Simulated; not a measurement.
C$_{2}$H$_{2}$SSi: single-point calculation

C$_{2}$H$_{2}$SSi, computed with RKS PBE-D4/def2-TZVPP.

The geometry comes from this level: PBE0-D4/def2-TZVP.

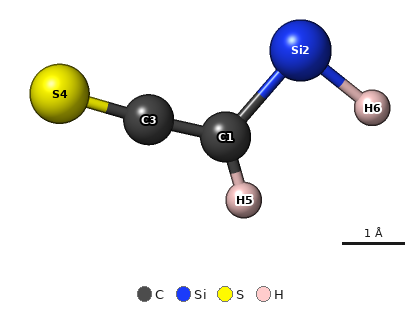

**Figure 1.** The structure as given in the input (ball-and-stick view, seen at a tilt; atoms are numbered from 1 in the order of the input). Bond lengths as drawn: C–C 1.31 Å, C–H 1.09 Å, C–S 1.54 Å, C–Si 1.87 Å and H–Si 1.53 Å.

Input file
```yaml
crystal:
  periodic: [false, false, false]
  atoms:
    - {symbol: C, position_ang: [-0.060413, -0.151555, 0.210038]}
    - {symbol: Si, position_ang: [-0.905211, -0.569231, 1.824713]}
    - {symbol: C, position_ang: [0.848003, -0.980343, -0.242824]}
    - {symbol: S, position_ang: [1.902458, -2.010716, -0.699897]}
    - {symbol: H, position_ang: [-0.297945, 0.745324, -0.354534]}
    - {symbol: H, position_ang: [-1.767154, 0.693034, 1.776929]}
basis:
  gaussian: {orbitals: def2-TZVPP}
hamiltonian: {xc: pbe, dispersion: d4}
```

Hardware: 2 threads of Arm Neoverse V1, 23 GiB of memory available, shared host.

Launched with:
```bash
dft run in.yaml --threads 2 --pin off --events-out ev --progress --plain --max-ram 4352MiB
```

Output
```
Functional definition: PBE
  name "PBE"
  cite "Perdew, Burke & Ernzerhof, Phys. Rev. Lett. 77, 3865 (1996) doi:10.1103/PhysRevLett.77.3865"
  parent pbe
  parameter kappa = 0.804
  parameter beta = 0.06672455060314922
  exchange = pbe_x(kappa = kappa, mu = beta*pi^2/3)
  correlation = pbe_c(beta = beta)
1050 factors; their error is unknown
mean field evaluation 1: about -20785.8103 eV, gradient 9.3e1 eV
mean field evaluation 2: about -20634.5291 eV, gradient 2.2e2 eV
mean field evaluation 4: about -20796.3208 eV, gradient 5.0e1 eV
mean field evaluation 8: about -20807.0870 eV, gradient 2.1e-1 eV
mean field evaluation 16: about -20807.0601 eV, gradient 8.7e-4 eV
mean field -20807.06010776 eV, -764.6453554283 hartree, gradient 3.7e-5 eV, S^2 0.000000; 0 other end points of the search recorded, 0 dependent functions left out
reference -20807.06014388 eV, -764.6453567559 hartree; 22, 22 occupied and 152, 152 virtual orbitals, 1050 factors
Total energy: -20807.22152838 eV, -764.6512875268 hartree
```

Results in brief

```json
{"quantity": "outcome", "value": "converged"}
{"quantity": "total energy", "value": "−20807.2215 eV"}
{"quantity": "mean-field energy", "value": "−20807.0601 eV"}
{"quantity": "dispersion energy", "value": "−0.1614 eV"}
{"quantity": "SCF solution under orbital rotations", "value": "stable"}
{"quantity": "wall time", "value": "1.9 s (CPU time 3.5 s)"}
{"quantity": "peak memory", "value": "0.19 GiB"}
```
